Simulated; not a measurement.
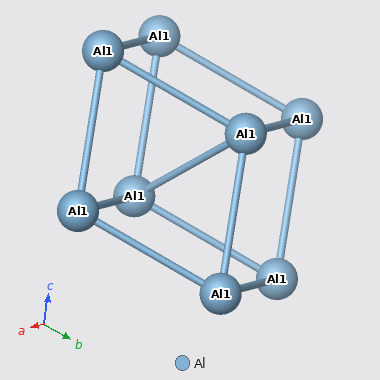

The system is Al (Im-3m, No. 229; 1 atom in the cell); the picture shows the reference structure. 
- The cell is strained homogeneously, by one strain along x and y and another along z, with fractional coordinates fixed (x, y and z along the cube axes).
- Coordinates scanned: (1) strain along x and y; (2) strain along z.
- The scan uses a 5 × 5 grid.
- Energies: meV/atom, counted from the lowest grid point.
- Level of theory: DFT PBEsol, scalar-relativistic, plane waves, PAW. Settings: cutoff 420 eV, k-mesh 26×26×26, gaussian smearing 0.15 eV, no spin polarisation.

Its coordinates:

```xyz
1
Lattice="-1.6064 1.6064 1.6064 1.6064 -1.6064 1.6064 1.6064 1.6064 -1.6064" Properties=species:S:1:pos:R:3 pbc="T T T"
Al    0.0000    0.0000    0.0000
```

Range: strain along x and y from −8 to 8 %; strain along z from −8 to 8 %.

### What landscape does the calculation give?

The lowest grid point is at strain along x and y = −4 %, strain along z = 8 %. It lies at the edge of the scanned range, so the true minimum may lie outside. The energy also falls towards the edge at strain along x and y = 4 %, strain along z = −8 % (8 meV/atom above the lowest), where a further well may lie outside the range. The highest grid point, strain along x and y = −8 %, strain along z = −8 %, lies 305 meV/atom above the lowest.

| strain along z ↓, strain along x and y → | −8 | −4 | 0 | 4 | 8 |
| --- | --- | --- | --- | --- | --- |
| 8 | 10 | 0 | 34 | 101 | 189 |
| 4 | 63 | 18 | 25 | 69 | 141 |
| 0 | 129 | 45 | 20 | 41 | 96 |
| −4 | 208 | 82 | 25 | 20 | 54 |
| −8 | 305 | 135 | 41 | 8 | 20 |

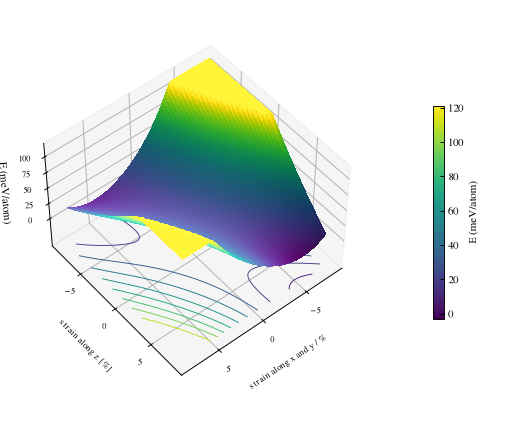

Drawn: a relief with its contours projected below, the highest walls cut off. Between grid points the surface is interpolated.
